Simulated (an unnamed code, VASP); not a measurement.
# GeS: VASP beside the unnamed code, part 3 of 3

Aim: how closely do two programs agree when they are given the same cell, functional and k mesh?

VASP 6.6.1 and the unnamed code.

So far. Step 6 (VASP: band structure, PBEsol): The run ends at a pressure of -1.12 GPa, with forces up to 0.088 eV/Å. Step 9 (VASP: band structure, PBE, spin-orbit coupling): The run ends at a pressure of 2.19 GPa, with forces up to 0.14 eV/Å.

## (10) the unnamed code: band structure, PBE, spin-orbit coupling

Level of this step: the unnamed code beside VASP: Kohn-Sham DFT, plane waves, PBE, spin-orbit coupling (unnamed code).

The same cell, functional, mesh and smearing now go to the unnamed code, which takes its cutoff from its data sets.

input.yaml

```yaml
crystal:
  lattice:
    - [10.481, 0.0, 0.0]
    - [0.0, 3.646, 0.0]
    - [0.0, 0.0, 4.299]
  atoms:
    - { symbol: Ge, position: [0.1221, 0.25, 0.1277] }
    - { symbol: Ge, position: [0.3779, 0.75, 0.6277] }
    - { symbol: Ge, position: [0.6221, 0.25, 0.3723] }
    - { symbol: Ge, position: [0.8779, 0.75, 0.8723] }
    - { symbol: S, position: [0.8495, 0.25, 0.5023] }
    - { symbol: S, position: [0.6505, 0.75, 0.0023] }
    - { symbol: S, position: [0.3495, 0.25, 0.9977] }
    - { symbol: S, position: [0.1505, 0.75, 0.4977] }
hamiltonian:
  xc: pbe
  pseudopotentials: { kind: paw_fr }
magnetization:
  noncollinear: true
  spin_orbit: true
kpoints:
  mp_grid: { grid: [2, 5, 4] }
  band_path:
    path:
      - [0.0, 0.0, 0.0]
      - [0.0, 0.18182, 0.0]
      - [0.0, 0.40909, 0.0]
      - [0.0, 0.5, 0.09091]
      - [0.0, 0.5, 0.31818]
      - [0.0, 0.5, 0.5]
      - [0.0, 0.27273, 0.5]
      - [0.0, 0.04545, 0.5]
      - [0.0, 0.0, 0.36364]
      - [0.0, 0.0, 0.31818]
      - [0.0, 0.0, 0.13636]
      - [0.04545, 0.0, 0.0]
      - [0.27273, 0.0, 0.0]
      - [0.5, 0.0, 0.0]
      - [0.5, 0.18182, 0.0]
      - [0.5, 0.40909, 0.0]
      - [0.5, 0.5, 0.04545]
      - [0.5, 0.5, 0.27273]
      - [0.5, 0.5, 0.5]
      - [0.5, 0.31818, 0.5]
      - [0.5, 0.09091, 0.5]
      - [0.5, 0.0, 0.40909]
      - [0.5, 0.0, 0.18182]
      - [0.0, 0.0, 0.5]
      - [0.22727, 0.0, 0.5]
      - [0.45455, 0.0, 0.5]
      - [0.36364, 0.5, 0.0]
      - [0.13636, 0.5, 0.0]
      - [0.04545, 0.5, 0.5]
      - [0.27273, 0.5, 0.5]
      - [0.5, 0.5, 0.5]
    npoints: 1
scf:
  occupations: { method: gaussian, width: 0.02 }
  n_extra_bands: 20
output:
  forces: true
  stress: true
  eigenvalues: true
```

Command:

```
dft run input.yaml --threads 4 --pin off --max-ram 9216MiB --backend cpu --events-out ev --progress --plain --runs-dir out
```

Numbers of over 12 decimals in the logs are rounded to 6 here.

The log of the run:

```text
[...]
non-collinear run that drives no moment, with spin-orbit: no starting moment large enough to seed its density (crystal.atoms[].spin), no starting occupations that ask for one, no magnetisation constraint and no magnetic field, so the semilocal B_xc is pinned to zero
Crystal: 8 atoms, lattice volume = 164.281 Å³
[...]
k-point 0: bands = [... 76 lower, 6.7262, 6.7262, 7.5669, 7.5669, 8.6895, 8.6895, 10.1397, 10.1397, ... 16 higher]
  k-point 1: bands = [... 76 lower, 7.3068, 7.3068, 7.4854, 7.4854, 9.0831, 9.0831, 9.4688, 9.4688, ... 16 higher]
  k-point 2: bands = [... 76 lower, 7.3824, 7.3824, 7.3824, 7.3824, 9.2952, 9.2952, 9.2952, 9.2952, ... 16 higher]
  k-point 17: bands = [... 76 lower, 6.1743, 6.1743, 6.1743, 6.1743, 10.3572, 10.3572, 10.3572, 10.3572, ... 16 higher]
[key lines of the parts left out:]
SCF converged after 8 iterations
Magnetization: |M| = 0.0000 μB,  M = (+0.0000, +0.0000, +0.0000) μB
Free energy (F): -20790.670096 eV
Fermi energy:    8.128189 eV
P = ⅓ Tr σ = 2.4391 GPa (24.391 kbar)
```

Run time: 49 s. Hardware: 4 threads of Arm Neoverse V1, shared host; peak memory 1.4 GiB; 3.2 min of CPU time.

## (11) Comparison

What differs besides the data sets and the points named for the pairs above, as far as they apply: spin-orbit coupling enters by fully relativistic files in the unnamed code and inside the spheres in VASP. Total energies have different zeros and are not compared.

Compared:

```
                     quantity  unnamed  VASP  difference
               pressure (GPa)    2.44   2.19       +0.25
gap over the path points (eV)   1.123  1.118      +0.004
```

Forces (eV/Å; atoms numbered as in POSCAR):

```
atom        unnamed x, y, z           VASP x, y, z
 Ge1  -0.075, 0.000, -0.108  -0.075, 0.000, -0.113
 Ge2   0.075, 0.000, -0.108   0.075, 0.000, -0.113
 Ge3   -0.075, 0.000, 0.108   -0.075, 0.000, 0.113
 Ge4    0.075, 0.000, 0.108    0.075, 0.000, 0.113
  S5   0.045, 0.000, -0.104   0.046, 0.000, -0.109
  S6  -0.045, 0.000, -0.104  -0.046, 0.000, -0.109
  S7    0.045, 0.000, 0.104    0.046, 0.000, 0.109
  S8   -0.045, 0.000, 0.104   -0.046, 0.000, 0.109
```

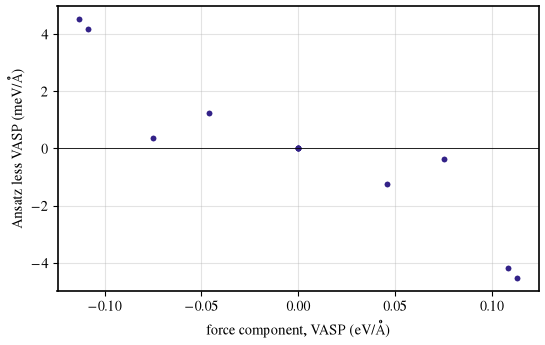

Difference of the force components against their size.

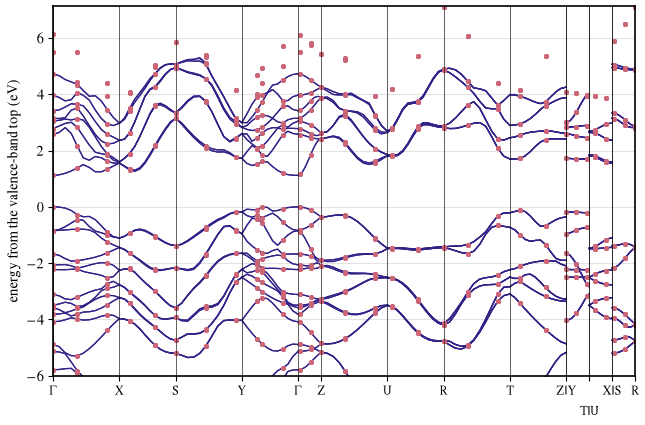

Bands from VASP (lines) and levels from the unnamed code (dots). Dots without a line are higher empty bands that the VASP plot leaves out.

Levels at points of the path, from each program's valence-band top (eV; 8 filled, then empty):

```
k (reciprocal lattice)                                                                        unnamed                                                                           VASP
     0.000 0.000 0.000    -1.67 -1.67 -0.85 -0.85 -0.84 -0.84 0.00 0.00 1.12 1.12 2.57 2.57 2.78 2.78    -1.67 -1.67 -0.84 -0.84 -0.84 -0.84 0.00 0.00 1.12 1.12 2.58 2.58 2.78 2.78
     0.000 0.182 0.000  -1.92 -1.92 -0.79 -0.79 -0.46 -0.46 -0.28 -0.28 1.38 1.38 2.16 2.16 2.83 2.83  -1.92 -1.92 -0.79 -0.79 -0.45 -0.45 -0.28 -0.28 1.38 1.38 2.16 2.16 2.83 2.83
     0.000 0.409 0.000  -1.64 -1.64 -1.26 -1.26 -1.00 -1.00 -0.91 -0.91 1.33 1.33 1.62 1.62 1.85 1.85  -1.64 -1.64 -1.25 -1.25 -1.00 -1.00 -0.90 -0.90 1.33 1.33 1.62 1.62 1.85 1.85
     0.000 0.500 0.091  -1.66 -1.66 -1.65 -1.65 -0.94 -0.94 -0.93 -0.93 1.31 1.31 1.34 1.34 1.89 1.89  -1.65 -1.65 -1.65 -1.65 -0.93 -0.93 -0.93 -0.93 1.31 1.31 1.34 1.34 1.89 1.89
     0.000 0.500 0.318  -2.25 -2.25 -2.22 -2.22 -1.07 -1.07 -1.04 -1.04 2.14 2.14 2.19 2.19 3.57 3.57  -2.25 -2.25 -2.22 -2.22 -1.06 -1.06 -1.04 -1.04 2.15 2.15 2.19 2.19 3.57 3.57
     0.000 0.500 0.500  -2.17 -2.17 -2.17 -2.17 -1.38 -1.38 -1.38 -1.38 3.15 3.15 3.15 3.15 3.33 3.33  -2.17 -2.17 -2.17 -2.17 -1.38 -1.38 -1.38 -1.38 3.15 3.15 3.15 3.15 3.33 3.33
     0.000 0.273 0.500  -1.70 -1.70 -1.67 -1.67 -0.78 -0.78 -0.73 -0.73 2.10 2.10 2.17 2.17 3.74 3.74  -1.70 -1.70 -1.67 -1.67 -0.78 -0.78 -0.73 -0.73 2.10 2.10 2.17 2.17 3.74 3.74
     0.000 0.045 0.500  -0.84 -0.84 -0.83 -0.83 -0.18 -0.18 -0.18 -0.18 1.76 1.76 1.77 1.77 2.43 2.43  -0.84 -0.84 -0.83 -0.83 -0.18 -0.18 -0.17 -0.17 1.75 1.75 1.77 1.77 2.42 2.42
     0.000 0.000 0.364  -1.52 -1.52 -0.43 -0.43 -0.30 -0.30 -0.11 -0.11 1.52 1.52 2.07 2.07 2.10 2.10  -1.52 -1.52 -0.43 -0.43 -0.30 -0.30 -0.11 -0.11 1.51 1.51 2.07 2.07 2.10 2.10
     0.000 0.000 0.318    -1.63 -1.63 -0.56 -0.56 -0.38 -0.38 0.00 0.00 1.61 1.61 1.84 1.84 2.15 2.15    -1.63 -1.63 -0.56 -0.56 -0.38 -0.38 0.00 0.00 1.61 1.61 1.83 1.83 2.15 2.15
```

The forces differ by 2.6 meV/Å r.m.s., which is 3.5 % of the r.m.s. force of 0.07 eV/Å (both taken over all components). Among the levels compared (up to four filled and three empty ones at each point), filled levels agree within 7 meV and empty ones within 8 meV.

## (12) Results

```json
{
 "r.m.s. force difference (band structure, LDA)": "18 meV/Å",
 "difference in gap over the path points (band structure, PBEsol)": "0.0029 eV",
 "difference in gap over the path points (band structure, PBE, spin-orbit coupling)": "0.0045 eV"
}
```

What this shows: The r.m.s. force difference is 18 meV/Å (band structure, LDA), beyond the 12 meV/Å picked in this series as the mark of a large difference. For band structure, LDA: no further run halves the r.m.s. force difference; only the unnamed code's side was varied, and the unnamed code's runs with other potentials lie closer to each other than to VASP, which for this quantity points to VASP's side; this was not tested here. The all-electron run, which needs no data set, lies 18 meV/Å from VASP, against 18 for the unnamed code's PAW result. Differences of this kind measure data sets and numerical settings, not the functional's error against experiment.

[Lines on the potential files, build, host, timing and source positions are cut from VASP's logs without a mark.]

[Logs are printed without paths, hosts, clocks, repeated set-up lines and the standing remarks that a program may print on its own settings, such as how far it seeks lower states.]

[Hosts, paths, dates, database ids (printed as entryN), source tags and the programs' standing remarks are cut or masked in the printed files.]
